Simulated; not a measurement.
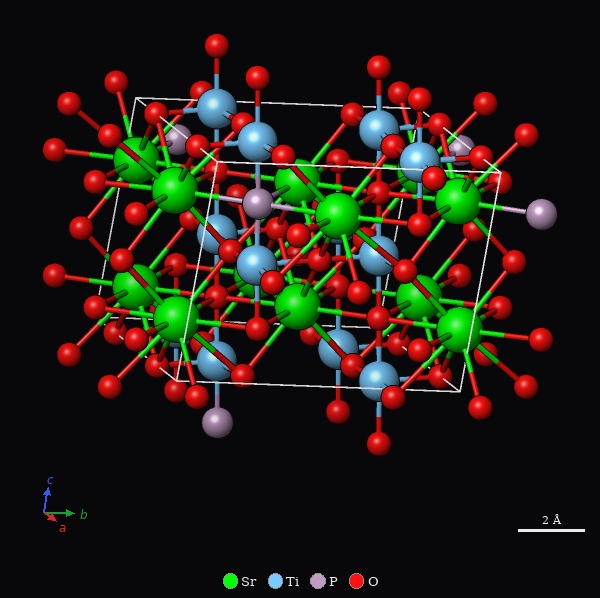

**Figure 1.** The starting structure (ball-and-stick view of the cell of the calculation, seen slightly off an axis; bonded neighbours outside the cell are drawn too). An atom can appear more than once, as a periodic image.

# Geometry relaxation of Sr₈Ti₈PO₁₉ (part 1 of 3)

Sr₈Ti₈PO₁₉ (defect cell, 36 atoms in the cell), computed with DFT PBE, scalar-relativistic, plane waves, PAW, spin-polarised.

The structure derives from a Materials Project entry.

The input:
```yaml
crystal:
  lattice:
    - [0.0, 0.0, -7.880074]
    - [7.81546, 0.0, -3.940037]
    - [0.0, -7.950674, -3.940037]
  atoms:
    - { symbol: Sr, position: [0.6200303087, -0.0051033861, 0.7578164298], spin: 0.5 }
    - { symbol: Sr, position: [0.1201662604, 0.0042001853, 0.7510154489], spin: 0.5 }
    - { symbol: Sr, position: [0.623248, 0.5, 0.253504] }
    - { symbol: Sr, position: [0.123248, 0.5, 0.253504] }
    - { symbol: Sr, position: [0.876752, 0.0, 0.246496] }
    - { symbol: Sr, position: [0.376752, 0.0, 0.246496] }
    - { symbol: Sr, position: [0.8781591686, 0.4992859125, 0.7430121967], spin: 0.5 }
    - { symbol: Sr, position: [0.3696174586, 0.5013202011, 0.7486257131], spin: 0.5 }
    - { symbol: Ti, position: [0.8697507286, 0.2473873654, 0.5036384184], spin: 0.5 }
    - { symbol: Ti, position: [0.3748, 0.250399, 0.5] }
    - { symbol: Ti, position: [0.8748, 0.750399, 0.0] }
    - { symbol: Ti, position: [0.3748, 0.750399, 0.0] }
    - { symbol: Ti, position: [0.6327326045, 0.2477172004, -0.0033784536], spin: 0.5 }
    - { symbol: Ti, position: [0.1252, 0.249601, 0.0] }
    - { symbol: Ti, position: [0.6252, 0.749601, 0.5] }
    - { symbol: Ti, position: [0.1252, 0.749601, 0.5] }
    - { symbol: P, position: [0.7425275088, 0.2548879632, 0.7470014194], spin: 0.5 }
    - { symbol: O, position: [0.25, 0.25, 0.75] }
    - { symbol: O, position: [0.75, 0.75, 0.25] }
    - { symbol: O, position: [0.25, 0.75, 0.25] }
    - { symbol: O, position: [0.0, 0.25, 0.25] }
    - { symbol: O, position: [0.5, 0.25, 0.25] }
    - { symbol: O, position: [0.0, 0.75, 0.75] }
    - { symbol: O, position: [0.5, 0.75, 0.75] }
    - { symbol: O, position: [0.6393705906, 0.2229572291, 0.4982727032], spin: 0.5 }
    - { symbol: O, position: [0.1394090769, 0.2270973569, 0.5004018439], spin: 0.5 }
    - { symbol: O, position: [0.637402, 0.725197, 0.0] }
    - { symbol: O, position: [0.137402, 0.725197, 0.0] }
    - { symbol: O, position: [0.8656728565, 0.2722538395, -0.0025463129], spin: 0.5 }
    - { symbol: O, position: [0.368833814, 0.2723767323, 0.0007763161], spin: 0.5 }
    - { symbol: O, position: [0.862598, 0.774803, 0.5] }
    - { symbol: O, position: [0.362598, 0.774803, 0.5] }
    - { symbol: O, position: [0.7483899465, 0.0036407645, -0.0033079684], spin: 0.5 }
    - { symbol: O, position: [0.25, 0.0, 0.0] }
    - { symbol: O, position: [0.7437385892, 0.5048271257, 0.5022046526], spin: 0.5 }
    - { symbol: O, position: [0.25, 0.5, 0.5] }
magnetization:
  spin_polarized: true
basis:
  ecutwfc: 420
  fft_grid_basis: typed
kpoints:
  mp_grid: { grid: [2, 2, 2] }
hamiltonian:
  xc: pbe
  pseudopotentials: { kind: paw }
scf:
  occupations: { method: gaussian, width: 0.05 }
output:
  forces: true
  stress: false
  eigenvalues: false
  bader: false
  write_density: false
  volumetric_format: npy
  populations: true
relax:
  adjacent_minimum: "off"
  max_steps: 30
  f_tol: 0.05
```

Hardware: 4 threads of Intel Xeon (Sapphire Rapids), 32 GiB of memory available, shared host.

Command:
```bash
dft run input.yaml --threads 4 --pin off --max-ram 10240MiB --backend cpu --events-out ev --progress --plain --runs-dir out
```

The program's output:
```
settings of this run that can trade accuracy for cost: output.eigenvalues: false. Do not mix this run's numbers with those of runs without the same settings; the input reference describes each key
Engine: dft, x86_64-unknown-linux-gnu
Pseudopotentials: kind: paw
Pseudopotential: Sr, paw, valence charge 10, recommended cutoff 420 eV (normal), Sr.paw
Pseudopotential: Ti, paw, valence charge 12, recommended cutoff 420 eV (normal), Ti.paw
Pseudopotential: P, paw, valence charge 5, recommended cutoff 420 eV (normal), P.paw
Pseudopotential: O, paw, valence charge 6, recommended cutoff 420 eV (normal), O.paw
Functional definition: PBE
  parameter kappa = 0.804
  parameter beta = 0.06672455060314922
  exchange = pbe_x(kappa = kappa, mu = beta*pi^2/3)
  correlation = pbe_c(beta = beta)
Crystal: 36 atoms, lattice volume = 489.653 Å³
Basis set: ecut = 420 eV, 9581 PW (Γ), exchange–correlation on 108×120×120 points (8 copies of the dense FFT grid, shifted against one another)
Bands: 187, of which v1, the nominal top of the filled ones, is band 148 counted from 1 (147 counted from 0)
Symmetry: 1 space group operations
Space group: P1 (ITA 1), of the structure as read, at distance tolerance 7.9e-5 Å
Magnetic group: BNS 1.1 (UNI 1), of the structure as read, at distance tolerance 7.9e-5 Å
k-points: 8
Non-local potential: Sr, projectors of the file, l = 0: 3, l = 1: 2, l = 2: 2
Non-local potential: Ti, projectors of the file, l = 0: 3, l = 1: 2, l = 2: 3, l = 3: 1
Non-local potential: P, projectors of the file, l = 0: 2, l = 1: 2, l = 2: 2
Non-local potential: O, projectors of the file, l = 0: 2, l = 1: 2, l = 2: 1
PAW form: soft (Blöchl's): semilocal exchange-correlation on the pseudo side does not see the compensation charge
PAW one-centre angular grid: Sr, 110 points (default); XC on 64 Gauss nodes
PAW one-centre angular grid: Ti, 590 points (default); XC on 64 Gauss nodes
PAW one-centre angular grid: P, 110 points (default); XC on 64 Gauss nodes
PAW one-centre angular grid: O, 110 points (default); XC on 64 Gauss nodes
Initial density: superposition of atomic densities (chi_scale 0.1, normalization cell, long waves kept (reshape's long-wave potential 0.18 eV rms))
Starting moments: Σ|m| = 6.5 μB on 13 of 36 sites
Initial wavefunctions: pseudopotential atomic-orbital guess
Functional: x = pbe(κ = 0.804, μ = 0.2195149727645171), c = pbe(β = 0.06672455060314922)
SCF iter   1: F=—  HF=-59925.899853 eV  |F-HF|=—  |Δ(HF+E_count)|=         —  Δρ=4.31e-2 (↑4.31e-2 ↓3.82e-2)  dr2=4.37e1  dr2_m=1.16e0  M=1.117 μB ∫|m|=1.702 μB  β_m=0.30  ethr=3.10e-3  ⟨swp⟩=7.3  Hψ=13630  notcnv=0  defer=117
Mixer restart at iter 1: flushing history
preconditioner: auto → Kerker (q_TF=auto, 2.507 Å⁻¹)  [metal: Δε(μ)=0.048 eV  Ē_g=12.132 eV  σ=0.050 eV  W_gap=0.43  n_scr=146 (ndim 8)  ℏωp=24.6 eV  f_vac=0.000  D(μ)=12.54/eV (n_scr^D=70)]
spin=Collinear: Kerker preconditioning applied to the charge; magnetization (m = ρ↑ − ρ↓) channel mixes plain (no charge-response kernel on spin).
SCF iter   2: F=—  HF=-59927.470761 eV  |F-HF|=—  |Δ(HF+E_count)|=    1.57e0  Δρ=2.62e-2 (↑2.51e-2 ↓2.62e-2)  dr2=2.58e1  dr2_m=6.81e-1  M=0.870 μB ∫|m|=1.363 μB  β_m=0.54  ethr=3.10e-3  ⟨swp⟩=2.9  Hψ=4584  notcnv=0  defer=515
SCF iter   3: F=—  HF=-59936.091232 eV  |F-HF|=—  |Δ(HF+E_count)|=    8.62e0  Δρ=1.30e-2 (↑1.12e-2 ↓1.30e-2)  dr2=7.12e0  dr2_m=7.81e-2  M=0.740 μB ∫|m|=0.922 μB  β_m=0.61  ethr=3.10e-3  ⟨swp⟩=3.1  Hψ=5364  notcnv=0  defer=510
SCF iter   4: F=—  HF=-59936.173438 eV  |F-HF|=—  |Δ(HF+E_count)|=   8.22e-2  Δρ=8.00e-3 (↑7.89e-3 ↓8.00e-3)  dr2=2.85e0  dr2_m=5.53e-3  M=0.574 μB ∫|m|=0.699 μB  β_m=0.60  ethr=2.41e-3  ⟨swp⟩=2.9  Hψ=4686  notcnv=0  defer=491
SCF iter   5: F=—  HF=-59935.842096 eV  |F-HF|=—  |Δ(HF+E_count)|=   3.31e-1  Δρ=5.40e-3 (↑5.40e-3 ↓4.47e-3)  dr2=7.20e-1  dr2_m=4.91e-3  M=0.644 μB ∫|m|=0.746 μB  β_m=0.68  ethr=9.66e-4  ⟨swp⟩=3.3  Hψ=4192  notcnv=0  defer=498
SCF iter   6: F=—  HF=-59936.114967 eV  |F-HF|=—  |Δ(HF+E_count)|=   2.73e-1  Δρ=4.52e-3 (↑4.52e-3 ↓4.34e-3)  dr2=8.48e-1  dr2_m=1.61e-3  M=0.689 μB ∫|m|=0.778 μB  β_m=0.57  ethr=2.44e-4  ⟨swp⟩=3.7  Hψ=5680  notcnv=0  defer=491
SCF iter   7: F=—  HF=-59936.058428 eV  |F-HF|=—  |Δ(HF+E_count)|=         —  Δρ=1.43e-3 (↑1.20e-3 ↓1.43e-3)  dr2=7.24e-2  dr2_m=1.28e-3  M=0.685 μB ∫|m|=0.759 μB  β_m=0.57  ethr=2.44e-4  ⟨swp⟩=2.9  Hψ=3717  notcnv=0  defer=491
Mixer restart at iter 7: flushing history
SCF iter   8: F=—  HF=-59936.063792 eV  |F-HF|=—  |Δ(HF+E_count)|=   5.36e-3  Δρ=9.28e-4 (↑8.54e-4 ↓9.28e-4)  dr2=4.80e-2  dr2_m=7.38e-4  M=0.725 μB ∫|m|=0.799 μB  β_m=0.69  ethr=2.46e-5  ⟨swp⟩=2.0  Hψ=3614  notcnv=0  defer=491
SCF iter   9: F=—  HF=-59936.063925 eV  |F-HF|=—  |Δ(HF+E_count)|=   1.33e-4  Δρ=8.08e-4 (↑8.00e-4 ↓8.08e-4)  dr2=3.23e-2  dr2_m=4.67e-4  M=0.765 μB ∫|m|=0.841 μB  β_m=0.77  ethr=1.63e-5  ⟨swp⟩=2.1  Hψ=3948  notcnv=0  defer=490
SCF iter  10: F=—  HF=-59936.062833 eV  |F-HF|=—  |Δ(HF+E_count)|=   1.09e-3  Δρ=6.13e-4 (↑4.64e-4 ↓6.13e-4)  dr2=1.53e-2  dr2_m=3.41e-4  M=0.859 μB ∫|m|=0.952 μB  β_m=0.78  ethr=1.10e-5  ⟨swp⟩=2.1  Hψ=4195  notcnv=0  defer=488
SCF iter  11: F=—  HF=-59936.063937 eV  |F-HF|=—  |Δ(HF+E_count)|=   1.10e-3  Δρ=7.00e-4 (↑7.00e-4 ↓4.85e-4)  dr2=8.66e-3  dr2_m=3.42e-4  M=0.944 μB ∫|m|=1.064 μB  β_m=0.72  ethr=5.17e-6  ⟨swp⟩=2.1  Hψ=5147  notcnv=0  defer=486
SCF iter  12: F=—  HF=-59936.064910 eV  |F-HF|=—  |Δ(HF+E_count)|=   9.73e-4  Δρ=3.74e-4 (↑2.13e-4 ↓3.74e-4)  dr2=2.81e-3  dr2_m=1.55e-4  M=0.979 μB ∫|m|=1.114 μB  β_m=0.79  ethr=2.94e-6  ⟨swp⟩=2.3  Hψ=5380  notcnv=0  defer=479
SCF iter  13: F=—  HF=-59936.065484 eV  |F-HF|=—  |Δ(HF+E_count)|=   5.74e-4  Δρ=3.41e-4 (↑3.41e-4 ↓2.15e-4)  dr2=2.15e-3  dr2_m=1.18e-4  M=1.005 μB ∫|m|=1.163 μB  β_m=0.75  ethr=9.52e-7  ⟨swp⟩=2.2  Hψ=4049  notcnv=0  defer=479
SCF iter  14: F=—  HF=-59936.065818 eV  |F-HF|=—  |Δ(HF+E_count)|=   3.34e-4  Δρ=2.11e-4 (↑2.11e-4 ↓1.90e-4)  dr2=7.07e-4  dr2_m=5.08e-5  M=1.015 μB ∫|m|=1.193 μB  β_m=0.69  ethr=7.29e-7  ⟨swp⟩=2.0  Hψ=4011  notcnv=0  defer=479
SCF iter  15: F=—  HF=-59936.065986 eV  |F-HF|=—  |Δ(HF+E_count)|=   1.68e-4  Δρ=1.31e-4 (↑1.31e-4 ↓9.91e-5)  dr2=3.37e-4  dr2_m=3.80e-5  M=1.024 μB ∫|m|=1.221 μB  β_m=0.82  ethr=2.40e-7  ⟨swp⟩=2.6  Hψ=4360  notcnv=0  defer=479
SCF iter  16: F=—  HF=-59936.066196 eV  |F-HF|=—  |Δ(HF+E_count)|=   2.10e-4  Δρ=1.58e-4 (↑1.58e-4 ↓8.80e-5)  dr2=3.78e-4  dr2_m=2.84e-5  M=1.025 μB ∫|m|=1.245 μB  β_m=0.76  ethr=1.14e-7  ⟨swp⟩=2.9  Hψ=4745  notcnv=0  defer=479
SCF iter  17: F=—  HF=-59936.066315 eV  |F-HF|=—  |Δ(HF+E_count)|=   1.19e-4  Δρ=1.19e-4 (↑1.19e-4 ↓7.26e-5)  dr2=2.76e-4  dr2_m=1.87e-5  M=1.028 μB ∫|m|=1.268 μB  β_m=0.71  ethr=1.14e-7  ⟨swp⟩=2.4  Hψ=5059  notcnv=0  defer=479
SCF iter  18: F=—  HF=-59936.066478 eV  |F-HF|=—  |Δ(HF+E_count)|=   1.64e-4  Δρ=1.03e-4 (↑1.03e-4 ↓5.26e-5)  dr2=2.05e-4  dr2_m=1.09e-5  M=1.031 μB ∫|m|=1.301 μB  β_m=0.73  ethr=9.34e-8  ⟨swp⟩=2.9  Hψ=4571  notcnv=0  defer=479
SCF iter  19: F=—  HF=-59936.066564 eV  |F-HF|=—  |Δ(HF+E_count)|=   8.52e-5  Δρ=7.67e-5 (↑7.67e-5 ↓3.14e-5)  dr2=1.38e-4  dr2_m=6.63e-6  M=1.030 μB ∫|m|=1.326 μB  β_m=0.83  ethr=6.95e-8  ⟨swp⟩=2.8  Hψ=4547  notcnv=0  defer=479
SCF iter  20: F=—  HF=-59936.066629 eV  |F-HF|=—  |Δ(HF+E_count)|=   6.53e-5  Δρ=6.05e-5 (↑6.05e-5 ↓5.18e-5)  dr2=8.71e-5  dr2_m=2.57e-6  M=1.029 μB ∫|m|=1.347 μB  β_m=0.75  ethr=4.68e-8  ⟨swp⟩=2.9  Hψ=5082  notcnv=0  defer=479
SCF iter  21: F=—  HF=-59936.066660 eV  |F-HF|=—  |Δ(HF+E_count)|=   3.08e-5  Δρ=4.12e-5 (↑4.12e-5 ↓2.63e-5)  dr2=4.89e-5  dr2_m=1.49e-6  M=1.028 μB ∫|m|=1.366 μB  β_m=0.85  ethr=2.95e-8  ⟨swp⟩=3.0  Hψ=5049  notcnv=0  defer=479
SCF iter  22: F=—  HF=-59936.066676 eV  |F-HF|=—  |Δ(HF+E_count)|=   1.63e-5  Δρ=3.13e-5 (↑3.09e-5 ↓3.13e-5)  dr2=2.95e-5  dr2_m=5.77e-7  M=1.027 μB ∫|m|=1.375 μB  β_m=0.80  ethr=1.66e-8  ⟨swp⟩=2.8  Hψ=10431  notcnv=0
SCF iter  23: F=—  HF=-59936.066681 eV  |F-HF|=—  |Δ(HF+E_count)|=   4.50e-6  Δρ=2.77e-5 (↑2.77e-5 ↓2.23e-5)  dr2=1.59e-5  dr2_m=5.81e-7  M=1.028 μB ∫|m|=1.382 μB  β_m=0.75  ethr=1.00e-8  ⟨swp⟩=4.1  Hψ=7785  notcnv=0
SCF iter  24: F=—  HF=-59936.066685 eV  |F-HF|=—  |Δ(HF+E_count)|=   4.10e-6  Δρ=2.12e-5 (↑2.12e-5 ↓1.72e-5)  dr2=1.13e-5  dr2_m=2.67e-7  M=1.028 μB ∫|m|=1.389 μB  β_m=0.71  ethr=5.38e-9  ⟨swp⟩=4.2  Hψ=6478  notcnv=0
SCF iter  25: F=—  HF=-59936.066686 eV  |F-HF|=—  |Δ(HF+E_count)|=   9.09e-7  Δρ=1.36e-5 (↑1.36e-5 ↓1.04e-5)  dr2=3.61e-6  dr2_m=2.28e-7  M=1.028 μB ∫|m|=1.393 μB  β_m=0.86  ethr=3.83e-9  ⟨swp⟩=3.7  Hψ=5794  notcnv=0
SCF iter  26: F=-59936.066685 eV  HF=-59936.066686 eV  |F-HF|=1.20e-6  |Δ(HF+E_count)|=   8.44e-7  Δρ=9.20e-6 (↑7.30e-6 ↓9.20e-6)  dr2=1.77e-6  dr2_m=1.04e-7  M=1.028 μB ∫|m|=1.395 μB  ethr=1.22e-9  ⟨swp⟩=3.1  Hψ=5470  notcnv=0
SCF 1 converged in 26 iterations: F = -59936.066685 eV  dr2 = 1.77e-6
  greatest PAW one-centre occupation: 0.999 electrons in one spin orbital (limit 2), on the Ti atom at site 14 (counted from 0), in its partial waves of l = 0
relax step   1: F+E_penalty+E_count = -59936.06668518 eV  Δ(F+E_penalty+E_count) = +0.000e0 eV  max|allowed force component| = 8.773e0 eV/Å  Δτ_max = 0.0000 Å  (26 SCF iters, dr2 threshold 6.25e-5 eV, accepted)
Initial density: handed on by an earlier stage of this run
Starting moments: Σ|m| = 6.5 μB on 13 of 36 sites; this step starts from the density that it was given
Initial wavefunctions: those handed on with the density
iter 1 solved again at ethr=4.40e-4 eV; its pass at ethr=3.10e-3 eV (dr2=1.30e0 eV) is discarded
```

Run time: the run behind this (36 atoms in its input) took 8 min on 4 threads of Intel Xeon Platinum 8488C (Sapphire Rapids). The machine was shared, so the time is rough. The program was a development build.
